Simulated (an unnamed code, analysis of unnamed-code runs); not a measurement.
# Migration in LaScO3 (Pnma): V_O hop (3.0 Å), charge 0, part 2 of 4

Wanted: path and barrier of a jump of O in LaScO3 (Pnma) at charge 0. The case: V_O hop (3.0 Å), in a cell of 40 host atoms with 1 O taken out.

unnamed code; plane-wave PAW DFT, PBE; nudged elastic band between two relaxed defect structures.

So far: Starting point; Relaxation of the start point, charge 0.

## (3) Relaxation of the end point, charge 0

Level of this step: plane-wave PAW DFT, PBE; relaxation of all atoms of a defect supercell (unnamed code).

The end point is relaxed in the same cell and settings, so that the two energies compare.

File q0.end/input.yaml:

```yaml
crystal:
  lattice:
    - [0.0, 8.14383348, 5.69789441]
    - [5.83496955, 0.0, 5.69789441]
    - [5.83496955, 8.14383348, 0.0]
  atoms:
    - { symbol: La, position: [0.15377151, 0.85806603, 0.09622849] }
    - { symbol: La, position: [0.65377151, 0.35806603, 0.59622849] }
[... 3 atom lines left out ...]
    - { symbol: La, position: [0.64193397, 0.84622849, 0.60806603] }
    - { symbol: La, position: [0.34622849, 0.64193397, 0.40377151] }
[... 2 atom lines left out ...]
    - { symbol: Sc, position: [0.75, 0.25, 0.25] }
    - { symbol: Sc, position: [0.25, 0.25, 0.75] }
[... 6 atom lines left out ...]
    - { symbol: O, position: [0.80693376, 0.09194801, 0.44306624] }
    - { symbol: O, position: [0.09194801, 0.30693376, 0.65805199] }
[... 4 atom lines left out ...]
    - { symbol: O, position: [0.17650896, 0.52702004, 0.76964742] }
[... 1 atom line left out ...]
    - { symbol: O, position: [0.02702004, 0.17650896, 0.02682359] }
    - { symbol: O, position: [0.52702004, 0.67650896, 0.52682359] }
[... 4 atom lines left out ...]
    - { symbol: O, position: [0.32349104, 0.97297996, 0.73035258] }
[... 1 atom line left out ...]
    - { symbol: O, position: [0.408373, 0.192147, 0.841627] }
[... 4 atom lines left out ...]
    - { symbol: O, position: [0.98035258, 0.72317641, 0.57349104] }
basis:
  ecutwfc: 420
  xc_grid: 2
hamiltonian:
  xc: pbe
kpoints:
  mp_grid: { grid: [1, 1, 1] }
scf:
  occupations: { method: fixed }
  max_iter: 60
output:
  forces: true
relax:
  f_tol: 0.015
  max_steps: 70
  random_displacement: { amplitude: 0.03, seed: 666 }
```

Launch:

```console
dft run input.yaml --threads 4 --pin off --max-ram 7536MiB --backend cpu --events-out ev --progress --plain --runs-dir out
```

Numbers of over 12 decimals in the logs are rounded to 6 here.

The log of the run:

```text
[...]
Crystal: 39 atoms, lattice volume = 541.517 Å³
Basis set: ecut = 420 eV, 10651 PW (Γ), exchange–correlation on 144×120×144 points (8 copies of the dense FFT grid, shifted against one another)
Bands: 196, of which v1, the nominal top of the filled ones, is band 157 counted from 1 (156 counted from 0)
Symmetry: 1 space group operations
k-points: 1
[...]
SCF iter   1: F=—  HF=-80214.704811 eV  |F-HF|=—  |Δ(HF+E_count)|=         —  Δρ=4.79e-3  dr2=1.84e-1  ethr=1.77e-3  ⟨swp⟩=4.0  Hψ=685  notcnv=0  defer=36
[...]
SCF iter   7: F=-80214.666504 eV  HF=-80214.666504 eV  |F-HF|=7.90e-7  |Δ(HF+E_count)|=   3.49e-6  Δρ=2.30e-5  dr2=2.54e-6  ethr=1.79e-9  ⟨swp⟩=3.0  Hψ=666  notcnv=0
SCF 1 converged in 7 iterations: F = -80214.666504 eV  dr2 = 2.54e-6
[...]
- { symbol: Sc, position: [0.754441, 0.247037, 0.248941] }
    - { symbol: Sc, position: [0.247128, 0.244558, 0.754293] }
    - { symbol: Sc, position: [0.749012, 0.749791, 0.250716] }
    - { symbol: Sc, position: [-0.001286, 0.500746, 0.501535] }
    - { symbol: Sc, position: [0.499380, -0.000310, -0.000134] }
    - { symbol: Sc, position: [-0.002069, 0.000497, 0.501889] }
    - { symbol: Sc, position: [0.501077, 0.500986, 0.000109] }
    - { symbol: O, position: [0.304457, 0.591870, 0.945499] }
    - { symbol: O, position: [0.809256, 0.093633, 0.440161] }
    - { symbol: O, position: [0.094522, 0.307024, 0.656196] }
    - { symbol: O, position: [0.590893, 0.806452, 0.158868] }
    - { symbol: O, position: [0.908745, 0.693855, 0.341775] }
    - { symbol: O, position: [0.187667, 0.908449, 0.561941] }
    - { symbol: O, position: [0.690194, 0.410037, 0.059132] }
    - { symbol: O, position: [0.181684, 0.530219, 0.758686] }
[...]
- { symbol: O, position: [0.221728, 0.977748, 0.223426] }
    - { symbol: O, position: [0.724564, 0.476148, 0.724008] }
    - { symbol: O, position: [0.479568, 0.223611, 0.072937] }
    - { symbol: O, position: [0.980625, 0.722139, 0.576083] }
[key lines of the parts left out:]
SCF converged after 6 iterations
Free energy (F): -80214.902316 eV
Fermi energy:    12.433335 eV
```

Run time: 30 s. Hardware: 4 threads of Arm Neoverse N1, shared host; peak memory 0.76 GiB.

The steps of the relaxation:

```tsv
step	energy less that of the first step (eV)	largest force component (eV/Å)
1	0.0000	0.6650
2	0.0756	1.4190
3	-0.2157	0.1992
4	-0.2330	0.0769
5	-0.2325	0.0600
6	-0.2351	0.0307
7	-0.2358	0.0097
```

Relaxation steps 2, 5 were tried and not accepted.

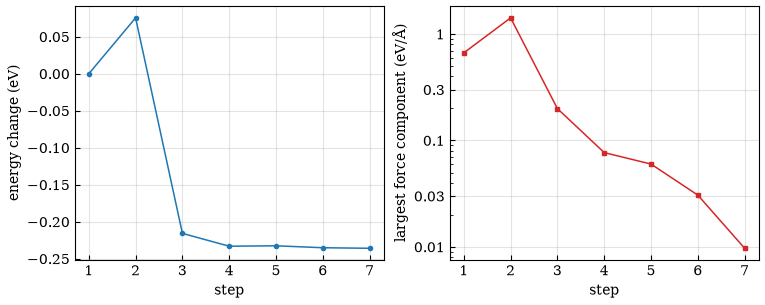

Energy and largest force along the relaxation.

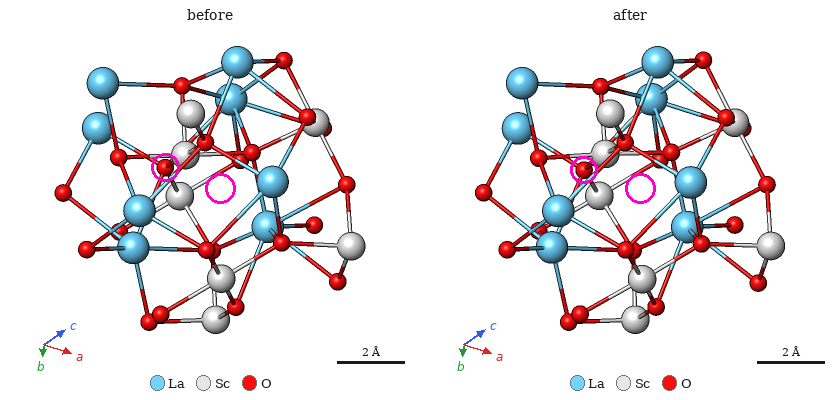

Before and after: the atoms that start within 5 Å of the centre. O24, which moves most, is ringed if it is among them. A ring with no atom in it marks the middle of the ideal hop.

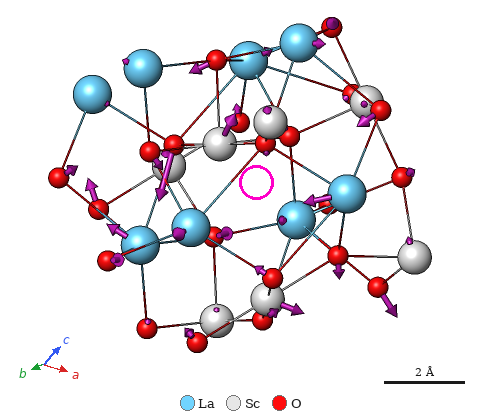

Displacements in the relaxation from the typed sites near the centre, exaggerated, the mean shift taken out; the longest in the cell stands for 0.08 Å. A ring marks the middle of the ideal hop wherever no atom is near it.

The atoms that moved most (Å, from the sites as typed, ahead of the random displacement, the mean shift of all atoms taken out):

```tsv
atom	dx	dy	dz	length
O24	-0.048	-0.045	0.049	0.082
Sc11	-0.010	0.014	-0.047	0.049
La6	0.018	-0.042	0.012	0.047
O30	-0.030	0.012	0.029	0.044
O27	0.018	0.036	0.017	0.043
Sc10	-0.027	0.029	0.009	0.041
O22	0.028	-0.001	-0.028	0.040
La7	0.031	-0.022	-0.011	0.039
```

Neighbours of O34 at the end:

```tsv
atom	distance (Å)
Sc11	2.118
Sc14	2.124
La2	2.406
La5	2.531
O26	2.936
O36	2.942
O38	2.964
O24	2.989
O31	3.027
O32	3.041
```

Read from the output:

* free energy: -80214.9023 eV
* largest move from the ideal geometry of this structure, a common shift of the far atoms taken out: 0.08623 Å

The relaxation gained 0.236 eV and ended with a largest force component of 0.0097 eV/Å. The end lies 0.242 eV below the start.

(Continued in part 3 of 4.)

[Logs are printed without paths, hosts, clocks, repeated set-up lines and the standing remarks that a program may print on its own settings, such as how far it seeks lower states.]

[Hosts, paths, dates, database ids (printed as entryN), source tags and the programs' standing remarks are cut or masked in the printed files.]
